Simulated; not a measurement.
# SnS: biaxial against axial strain, part 2 of 2

The task, for SnS: strain the cell in the xy plane and along z independently.

DFT LDA, scalar-relativistic, plane waves, PAW. Earlier steps stand in the parts before.

**14. At p = -0.080, q = 0.040**

The input, input.yaml:

```yaml
crystal:
  lattice:
    - [0.0, 3.00393064, 3.39574768]
    - [3.00393064, 0.0, 3.39574768]
    - [3.00393064, 3.00393064, 0.0]
  atoms:
    - { symbol: Sn, position: [0.0, 0.0, 0.0] }
    - { symbol: S, position: [0.75, 0.75, 0.75] }
basis:
  ecutwfc: 420
kpoints:
  mp_grid: { grid: [10, 10, 10] }
hamiltonian:
  xc: lda
scf:
  occupations: { method: gaussian, width: 0.03 }
output:
  forces: true
  stress: true
  eigenvalues: true
```

The log of the run (excerpt; [...] marks lines left out):

```text
[...]
SCF converged after 6 iterations
Free energy (F): -6749.218685 eV
[...]
E sigma→0 (E₀):  -6749.218315 eV
Entropy (-TS):   -0.000740 eV (-0.370 meV/atom)
Fermi energy:    5.972743 eV
[...]
--- Forces (eV/Å), atoms counted from 1 ---
  atom   1  Sn     0.00000000    -0.00000000    -0.00000000
  atom   2  S     -0.00000000     0.00000000     0.00000000
[...]
--- Stress (GPa, compression-positive) ---
        0.470587       0.000000       0.000000
        0.000000       0.470587       0.000000
        0.000000       0.000000       1.751091
  P = ⅓ Tr σ = 0.8974 GPa (8.974 kbar)
--- Band table (eV; the first three rows and the last of 102) ---
  k-point 0: bands = ["-15.7009", "-15.6937", "-15.6937", "-15.6709", "-15.6654", "-7.8102", "1.0454", "2.7811", "3.3348", "3.3348", "7.5739", "7.5739", "7.8626", "11.2902"]
[...]
```

Wall time 7.9 s (1 thread of an Arm CPU, shared host); peak memory 0.37 GiB.

**15. p = -0.040, q = -0.080**

input.yaml: that of step 14 with these lines changed.

```diff
@@ -2,5 +2,5 @@
   lattice:
-    - [0.0, 3.00393064, 3.39574768]
-    - [3.00393064, 0.0, 3.39574768]
-    - [3.00393064, 3.00393064, 0.0]
+    - [0.0, 3.13453632, 3.00393064]
+    - [3.13453632, 0.0, 3.00393064]
+    - [3.13453632, 3.13453632, 0.0]
   atoms:
```

The log of the run (excerpt; [...] marks lines left out):

```text
[...]
SCF converged after 6 iterations
Free energy (F): -6749.164574 eV
[...]
E sigma→0 (E₀):  -6749.164254 eV
Entropy (-TS):   -0.000641 eV (-0.321 meV/atom)
Fermi energy:    6.385381 eV
[...]
--- Forces (eV/Å), atoms counted from 1 ---
  atom   1  Sn     0.00000000     0.00000000    -0.00000000
  atom   2  S     -0.00000000     0.00000000    -0.00000000
[...]
--- Stress (GPa, compression-positive) ---
        3.761653      -0.000000      -0.000000
       -0.000000       3.761653       0.000000
        0.000000       0.000000       2.814456
  P = ⅓ Tr σ = 3.4459 GPa (34.459 kbar)
--- Band table (eV; the first three rows and the last of 102) ---
  k-point 0: bands = ["-15.2485", "-15.2482", "-15.2482", "-15.2152", "-15.2103", "-7.6464", "1.6782", "3.4101", "3.4101", "3.5755", "7.9803", "8.0775", "8.0775", "11.8552"]
[...]
```

Wall time 6.9 s (1 thread of an Arm CPU, shared host); peak memory 0.36 GiB.

**16. At p = -0.040, q = 0.000**

input.yaml: that of step 15 with these lines changed.

```diff
@@ -2,4 +2,4 @@
   lattice:
-    - [0.0, 3.13453632, 3.00393064]
-    - [3.13453632, 0.0, 3.00393064]
+    - [0.0, 3.13453632, 3.265142]
+    - [3.13453632, 0.0, 3.265142]
     - [3.13453632, 3.13453632, 0.0]
```

The log of the run (excerpt; [...] marks lines left out):

```text
[...]
SCF converged after 6 iterations
Free energy (F): -6749.212673 eV
[...]
E sigma→0 (E₀):  -6749.212607 eV
Entropy (-TS):   -0.000133 eV (-0.066 meV/atom)
Fermi energy:    5.419737 eV
[...]
--- Forces (eV/Å), atoms counted from 1 ---
  atom   1  Sn     0.00000000    -0.00000000     0.00000000
  atom   2  S     -0.00000000     0.00000000     0.00000000
[...]
--- Stress (GPa, compression-positive) ---
       -0.226235       0.000000       0.000000
        0.000000      -0.226235       0.000000
       -0.000000       0.000000      -0.032017
  P = ⅓ Tr σ = -0.1615 GPa (-1.615 kbar)
--- Band table (eV; the first three rows and the last of 102) ---
  k-point 0: bands = ["-16.1697", "-16.1659", "-16.1659", "-16.1440", "-16.1427", "-8.0321", "0.4828", "2.6828", "2.8453", "2.8453", "7.0817", "7.0817", "7.1824", "10.6982"]
[...]
```

It took 8.1 s on 1 thread of an Arm CPU, shared host; peak memory 0.37 GiB.

**17. At p = -0.040, q = 0.080**

input.yaml: that of step 16 with these lines changed.

```diff
@@ -2,4 +2,4 @@
   lattice:
-    - [0.0, 3.13453632, 3.265142]
-    - [3.13453632, 0.0, 3.265142]
+    - [0.0, 3.13453632, 3.52635336]
+    - [3.13453632, 0.0, 3.52635336]
     - [3.13453632, 3.13453632, 0.0]
```

The log of the run (excerpt; [...] marks lines left out):

```text
Warning: RAYON_NUM_THREADS=1 ignored (pool sized by the plan → 1); use --threads N
[...]
Pseudopotentials: kind: paw
Pseudopotential: Sn, paw, valence charge 14, recommended cutoff 420 eV (normal), Sn.paw
Pseudopotential: S, paw, valence charge 6, recommended cutoff 420 eV (normal), S.paw
Functional definition: SPW92
[...]
Crystal: 2 atoms, lattice volume = 69.295 Å³
Basis set: ecut = 420 eV, 1339 PW (Γ)
Bands: 14, of which v1, the nominal top of the filled ones, is band 10 counted from 1 (9 counted from 0)
Symmetry: 8 space group operations
Space group: I-4m2 (ITA 119), of the structure as read, at distance tolerance 4.1e-5 Å
k-points: 102 of 1000 (time reversal used)
[...]
SCF iter   1: F=—  HF=-6749.158996 eV  |F-HF|=—  |Δ(HF+E_count)|=         —  Δρ=4.43e-3  dr2=1.11e-2  ethr=1.77e-3  ⟨swp⟩=6.3  Hψ=8883  notcnv=0
[...]
SCF iter   6: F=-6749.153492 eV  HF=-6749.153492 eV  |F-HF|=1.58e-9  |Δ(HF+E_count)|=   1.11e-6  Δρ=8.17e-6  dr2=3.80e-8  ethr=5.00e-10  ⟨swp⟩=5.0  Hψ=8271  notcnv=0
[...]
SCF converged after 6 iterations
Free energy (F): -6749.153492 eV
[...]
E sigma→0 (E₀):  -6749.153458 eV
Entropy (-TS):   -0.000068 eV (-0.034 meV/atom)
Fermi energy:    4.582572 eV
[...]
--- Forces (eV/Å), atoms counted from 1 ---
  atom   1  Sn     0.00000000    -0.00000000     0.00000000
  atom   2  S     -0.00000000     0.00000000     0.00000000
[...]
--- Stress (GPa, compression-positive) ---
       -2.945775       0.000000      -0.000000
        0.000000      -2.945775       0.000000
        0.000000       0.000000      -3.688642
  P = ⅓ Tr σ = -3.1934 GPa (-31.934 kbar)
--- Band table (eV; the first three rows and the last of 102) ---
  k-point 0: bands = ["-17.0260", "-17.0104", "-17.0104", "-17.0065", "-16.9953", "-8.3677", "-0.6117", "1.8992", "2.3746", "2.3746", "6.2391", "6.2391", "6.5381", "9.7086"]
[...]
```

Wall time 9.2 s (1 thread of an Arm CPU, shared host); peak memory 0.38 GiB.

**18. At p = 0.000, q = -0.040**

input.yaml: that of step 17 with these lines changed.

```diff
@@ -2,5 +2,5 @@
   lattice:
-    - [0.0, 3.13453632, 3.52635336]
-    - [3.13453632, 0.0, 3.52635336]
-    - [3.13453632, 3.13453632, 0.0]
+    - [0.0, 3.265142, 3.13453632]
+    - [3.265142, 0.0, 3.13453632]
+    - [3.265142, 3.265142, 0.0]
   atoms:
```

The log of the run (excerpt; [...] marks lines left out):

```text
[...]
SCF converged after 6 iterations
Free energy (F): -6749.197226 eV
[...]
E sigma→0 (E₀):  -6749.197188 eV
Entropy (-TS):   -0.000077 eV (-0.038 meV/atom)
Fermi energy:    4.960542 eV
[...]
--- Forces (eV/Å), atoms counted from 1 ---
  atom   1  Sn     0.00000000     0.00000000    -0.00000000
  atom   2  S     -0.00000000     0.00000000     0.00000000
[...]
--- Stress (GPa, compression-positive) ---
       -1.637139       0.000000       0.000000
       -0.000000      -1.637139       0.000000
        0.000000       0.000000      -1.693845
  P = ⅓ Tr σ = -1.6560 GPa (-16.560 kbar)
--- Band table (eV; the first three rows and the last of 102) ---
  k-point 0: bands = ["-16.6086", "-16.6086", "-16.6046", "-16.5892", "-16.5868", "-8.2222", "-0.0728", "2.4278", "2.4278", "2.5710", "6.6092", "6.7114", "6.7114", "10.1667"]
[...]
```

Wall time 8.9 s (1 thread of an Arm CPU, shared host); peak memory 0.38 GiB.

**19. Results of the scan**

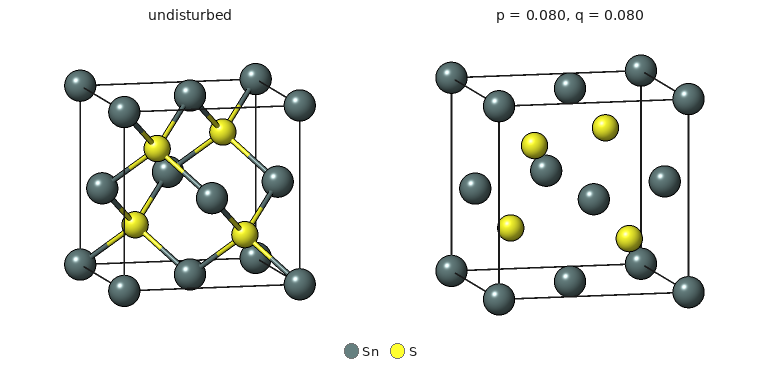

The undisturbed cell and the costliest point of the scan, at one scale, with neighbouring cells.

Energy above the undisturbed cell in meV/atom; points alike by symmetry are filled in, and a dash was not computed:

```
 p \ q  -0.080  -0.040  0.000  0.040  0.080
-0.080    83.8    30.6   -8.8  -30.4  -34.2
-0.040    -3.3       –  -27.4      –    2.2
 0.000   -30.1   -19.7    0.0      –   72.7
 0.040       –       –      –      –      –
 0.080    77.4       –  177.7      –  304.6
```

Pressure in GPa:

| p \ q | -0.080 | -0.040 | 0.000 | 0.040 | 0.080 |
| --- | --- | --- | --- | --- | --- |
| -0.080 | 8.1 | 5.6 | 3.1 | 0.9 | -1.1 |
| -0.040 | 3.4 | – | -0.2 | – | -3.2 |
| 0.000 | -0.4 | -1.7 | -2.9 | – | -4.9 |
| 0.040 | – | – | – | – | – |
| 0.080 | -5.2 | – | -6.2 | – | -6.9 |

Gap on the mesh in eV:

```csv
p \ q,-0.080,-0.040,0.000,0.040,0.080
-0.080,0.00,0.00,0.00,0.00,0.00
-0.040,0.00,–,0.00,–,0.00
0.000,0.00,0.00,0.11,–,0.16
0.040,–,–,–,–,–
0.080,0.00,–,0.34,–,0.65
```

Where the gap reads zero, the mesh chosen for the insulator is on the coarse side.

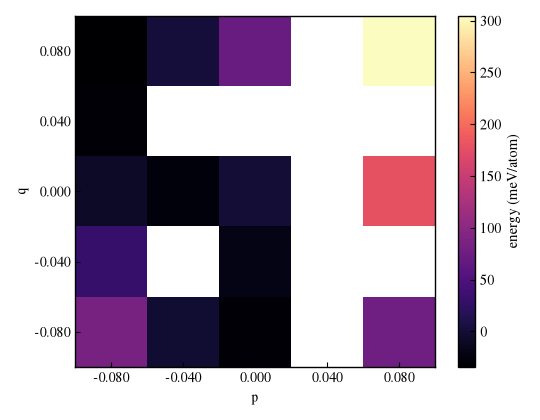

The energy map; blank cells were not computed.

**20. Outcome**

This closing draws on all 2 parts.

| quantity | value |
| --- | --- |
| highest point | 304.6 meV/atom at (p, q) = (0.080, 0.080) |
| lowest point away from the origin | -34.2 meV/atom at (-0.080, 0.080) |

Of the points run, the lowest is (-0.080, 0.080), 34.2 meV/atom below the undisturbed cell, which was taken as given and not relaxed at this level. At |p| = |q| = 0.080, points where p and q have the same sign cost 194.2 meV/atom on average, those of opposite sign 21.6: stretching in the plane is cheaper with a contraction along z. The gap on the mesh runs from 0.00 to 0.65 eV over the map.
